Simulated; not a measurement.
# The vacancy V_O in Al2O3 (R-3c) at charge 0, part 2 of 2

Wanted: the geometry of V_O at charge 0 in Al2O3 (R-3c), and the states that it brings. We take a cell of 80 host atoms with 1 O taken out.

Plane-wave PAW DFT, PBEsol; relaxation and single points of a defect supercell.

So far: Set-up; Geometry, PBEsol.

## (3) Levels and charges at this geometry

Level of this step: plane-wave PAW DFT, PBEsol; single point of a neutral defect supercell on the structure relaxed with PBEsol; PAW set soft_1.

The relaxed structure is kept and the sampling changed to a 2×2×2 shifted mesh. This run also reports how far each state near the gap is spread.

The sampling is now a 2×2×2 shifted mesh.

q0.point/input.yaml

```yaml
crystal:
  checkpoint: "../q0.relax.run"
  host: checkpoint
basis:
  ecutwfc: 420
  xc_grid: 2
hamiltonian:
  xc: pbesol
  pseudopotentials: { kind: paw, paw: { folder: soft_1 }, xc_functional: pbe }
kpoints:
  mp_grid: { grid: [2, 2, 2], shift: [0.5, 0.5, 0.5] }
scf:
  occupations: { method: fermi_dirac, width: 0.01 }
  max_iter: 100
output:
  forces: true
  eigenvalues: true
  charged_corrections:
    epsilon: [3.29, 3.29, 3.26]
    static_epsilon: [9.66, 9.66, 11.75]
    defect_position: [0.625, 0.277916, 0.472084]
  eigenstates: { localisation: true }
  populations: true
  band_densities: [{ bands: [v1, v1] }, { bands: [c1, c1] }]
  write_density: true
  write_potential: true
  volumetric_format: npy
checkpoint:
  read: "../q0.relax.run"
  write: "../q0.point.run"
  compress: false
  write_wavefunctions: false
  write_every: 100000
```

Launch:

```
$ dft run input.yaml --threads 4 --pin off --max-ram 7536MiB --backend cpu --events-out ev --progress --plain --runs-dir out
```

Numbers of over 12 decimals in the logs are rounded to 6 here.

What it wrote:

```text
[...]
Warning: at least one further symmetry operation maps every atom of the structure, as the run holds it, onto an atom to within 2.68e-5 (fractional), and is not used: no operation is sought that the atoms, as the run holds them, miss by more than 2.00e-5, [...]
crystal.checkpoint: the structure is that of <dir>, a `relax` run, at its step 5: its result, under pbesol at a charge of 0 e; 79 atoms read, 0 with a starting moment; crystal.structure_sha256 for this input is
[...]
Crystal: 79 atoms, lattice volume = 684.717 Å³
Basis set: ecut = 420 eV, 13355 PW (Γ), exchange–correlation on 144×144×144 points (8 copies of the dense FFT grid, shifted against one another)
Bands: 268, of which v1, the nominal top of the filled ones, is band 189 counted from 1 (188 counted from 0)
Symmetry: 1 space group operations
[...]
k-points: 4 of 8 (time reversal used)
[...]
iter 1 solved again at ethr=4.35e-7 eV; its pass at ethr=3.10e-3 eV (dr2=1.64e-3 eV) is discarded
[...]
SCF iter   6: F=-43265.948909 eV  HF=-43265.948909 eV  |F-HF|=1.77e-9  |Δ(HF+E_count)|=   7.92e-8  Δρ=1.63e-6  dr2=1.52e-8  ethr=2.65e-11  ⟨swp⟩=12.0  Hψ=7567  notcnv=0
SCF 1 converged in 6 iterations: F = -43265.948909 eV  dr2 = 1.52e-8
[...]
SCF converged after 6 iterations
Free energy (F): -43265.948909 eV
[...]
Internal energy: -43265.948909 eV  (E = F + TS)
E sigma→0 (E₀):  -43265.948909 eV
Fermi energy:    11.858577 eV
[...]
--- Forces (eV/Å), atoms counted from 1 ---
  atom   1  Al     0.00293890     0.00093081     0.01178754
  atom   2  Al     0.04144058    -0.00187193     0.02449098
  [... 13 atoms left out ...]
  atom  16  O     -0.00639318    -0.03307599    -0.01153100
  [... 1 atom left out ...]
  atom  18  O     -0.01120997     0.00015747    -0.00723407
  [... 22 atoms left out ...]
  atom  41  Al    -0.01770029    -0.03905893    -0.02352329
  [... 3 atoms left out ...]
  atom  45  O      0.01040892     0.00152649    -0.00763248
  [... 6 atoms left out ...]
  atom  52  Al    -0.02084547     0.02929658     0.03526995
  atom  53  Al    -0.01382159     0.03572970    -0.03659087
  [... 2 atoms left out ...]
  atom  56  O     -0.00663931    -0.00831865     0.00773643
  atom  57  O      0.00502529     0.01045516     0.00735698
  [... 21 atoms left out ...]
  atom  79  O      0.03203511    -0.01203927     0.01168965
  max |Σ_I F_I| component: 2.89e-6 eV/Å
--- Band table (eV) ---
[...]
[... further k-points left out ...]
--- Löwdin populations: 79 sites ---
  site symbol       q [e]
     0     Al      1.7495
     1     Al      1.9901
  [... 13 atoms left out ...]
    15      O      6.7719
  [... 1 atom left out ...]
    17      O      6.7722
  [... 22 atoms left out ...]
    40     Al      1.9900
  [... 3 atoms left out ...]
    44      O      6.7745
  [... 6 atoms left out ...]
    51     Al      1.8657
    52     Al      1.8656
  [... 2 atoms left out ...]
    55      O      6.7745
    56      O      6.7722
  [... 21 atoms left out ...]
    78      O      6.7719
  spilling = 0.007991 (of n_electrons = 378.000000)
--- Band densities, each state counted as filled ---
  window                                       electrons  max residual (eV)  cut levels
  bands: [v1, v1]                               2.000000             3.0e-9           0
  bands: [c1, c1]                               2.000000             1.0e-4           0
```

It took 64 s on 4 threads of Arm Neoverse V1, shared host; peak memory 3.4 GiB.

The column dr2 measures how far the density is from self-consistency, as an energy; F and HF (Harris–Foulkes) agree once it is small.

Under PBEsol at a 2×2×2 shifted mesh the largest force component on this structure is 0.04 eV/Å.

From eigenstates.tsv, first k-point; energies on the run's zero. The participation number counts the atoms that a state is spread over, of 79; bands count from 0.

```
spin  band  energy (eV)  occupation  participation  largest share on  share
both   183        7.138        2.00           42.5               O27   0.04
both   184        7.140        2.00           40.2               O46   0.05
both   185        7.166        2.00           38.6               O25   0.06
both   186        7.308        2.00           44.7                O9   0.04
both   187        7.337        2.00           46.1               O25   0.04
both   188        9.752        2.00            9.5               Al2   0.20
both   189       13.860        0.00           73.4               Al2   0.03
both   190       14.533        0.00           13.0              Al41   0.17
both   191       14.662        0.00           11.9               Al2   0.13
both   192       14.980        0.00           22.5               Al2   0.11
both   193       15.555        0.00           60.9              Al52   0.05
```

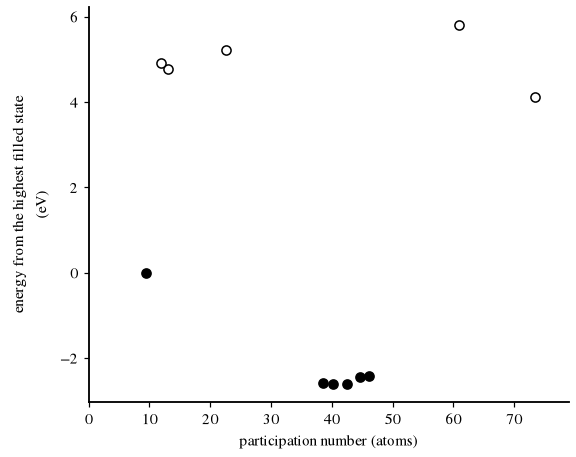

States next to the filling edge at the first k-point: energy against spread. Filled marks are occupied, open marks empty.

Under PBEsol at the first k-point of a 2×2×2 shifted mesh, the highest filled state is spread over 9 of 79 atoms, and the lowest empty one, 4.11 eV above it, is spread over 73 of 79 atoms.

Valence electrons by atom (Löwdin), nearest atoms first, with the excess over far atoms of the same element, which can also hold differences between inequivalent host sites (the log counts sites from 0):

```
atom  distance from the centre (Å)  electrons  excess
Al41                          1.76      1.990   0.243
 Al2                          1.77      1.990   0.243
Al53                          1.98      1.866   0.119
Al52                          1.99      1.866   0.119
 O79                          2.50      6.772  -0.001
 O16                          2.51      6.772  -0.001
 O57                          2.61      6.772  -0.001
 O18                          2.62      6.772  -0.001
```

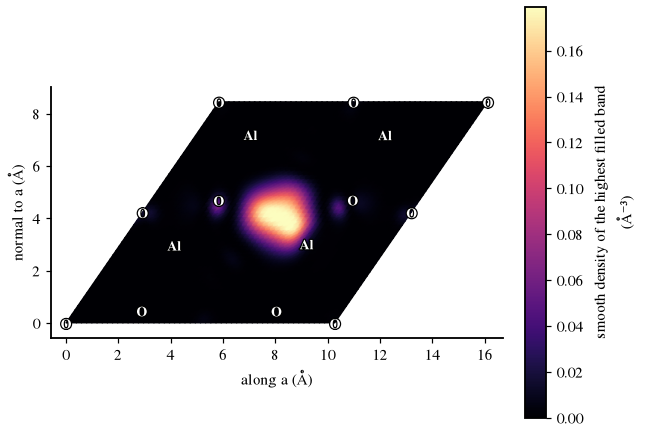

Smooth density of the highest filled band in the ac plane at fractional y = 0.278, through the centre, with atoms of Al and O within 0.45 Å of it.

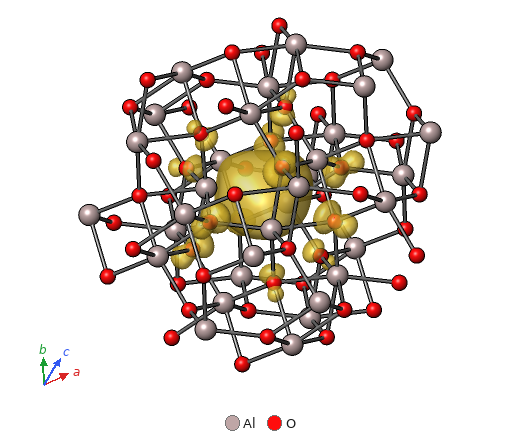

Surface of smooth density of the highest filled band = 0.029 Å⁻³, which holds about 70 % of the integral of its size. Atoms within 5.5 Å of the centre are drawn.

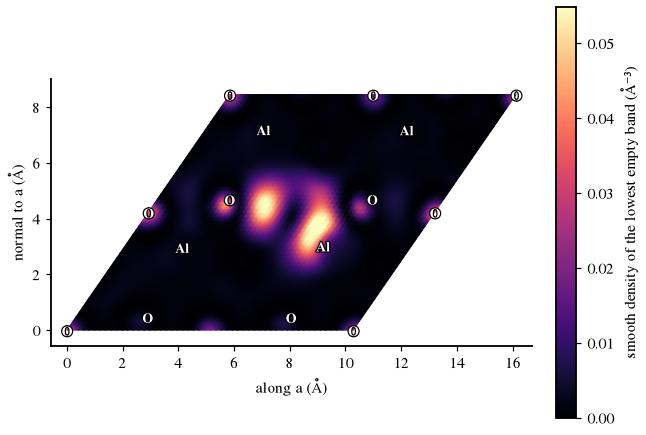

Smooth density of the lowest empty band in the ac plane at fractional y = 0.278, through the centre, with atoms of Al and O within 0.45 Å of it.

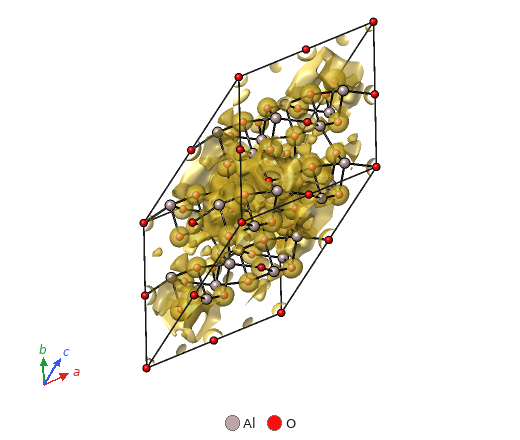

Surface of smooth density of the lowest empty band = 0.0024 Å⁻³, which holds about 70 % of the integral of its size. Bonds to atoms that aren't drawn are left out.

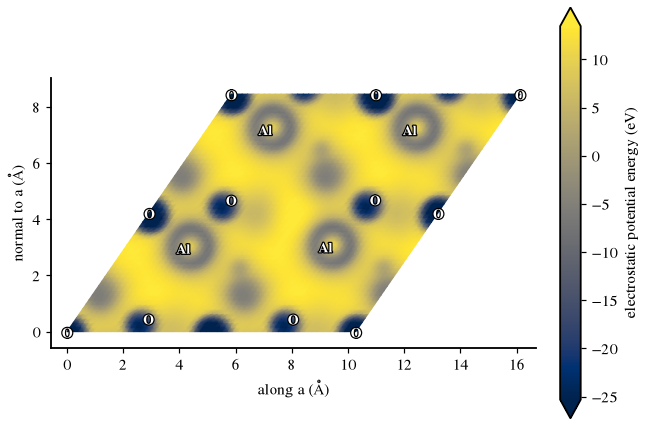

Electrostatic potential energy in the ac plane at fractional y = 0.278, through the centre, with atoms of Al and O within 0.45 Å of it. With pseudopotentials it is smooth inside the atoms' cores, unlike the true potential.

## (4) What came out

```yaml
charge: 0
total_moment: none, the run has no spin polarisation
energy_gained_in_the_first_finished_relaxation_of_this_state_as_set_up: 1.90 eV, from the randomly displaced start
largest_displacement_from_the_ideal_sites: 0.10 Å
atoms_nearest_to_the_centre: Al 1.76, Al 1.77, Al 1.98, Al 1.99, O 2.50, O 2.51 Å
highest_filled_state_at_the_first_k_point: spread over 9 of 79 atoms
lowest_empty_state_at_the_first_k_point: 4.11 eV above it, spread over 73 of 79 atoms
```

In words: At charge 0 the cell relaxes by 1.90 eV from its start (a figure that depends in part on that start) in its first finished relaxation; after the last one (PBEsol) atoms stand up to 0.10 Å from the ideal sites; at the first k-point the highest filled state is spread over 9 of 79 atoms and the lowest empty one lies 4.11 eV above it. place-levels (PBEsol) holds charge 0 at 0 μB, and puts (+1/0) at 2.81 eV and (0/−1) at 6.04 eV (with band filling) above the valence top, with a gap of 6.04 eV. The energy fell by 1.896 eV from the randomly displaced start; against the sites as typed, Al2 ends farthest off, by 0.10 Å, once the mean shift is taken out. Keep in mind: PBEsol makes the gap too small and tends to spread out bound carriers.

[Logs are printed without paths, hosts, clocks, repeated set-up lines and the standing remarks that a program may print on its own settings, such as how far it seeks lower states.]

[Hosts, paths, dates, database ids (printed as entryN), source tags and the programs' standing remarks are cut or masked in the printed files.]

[A defect's name tells the site on which it was built; relaxed atoms can leave that site.]

[For some hosts the program warned that the k-mesh of the response run may be too coarse for force constants and the static dielectric constant; such warnings are not shown here.]
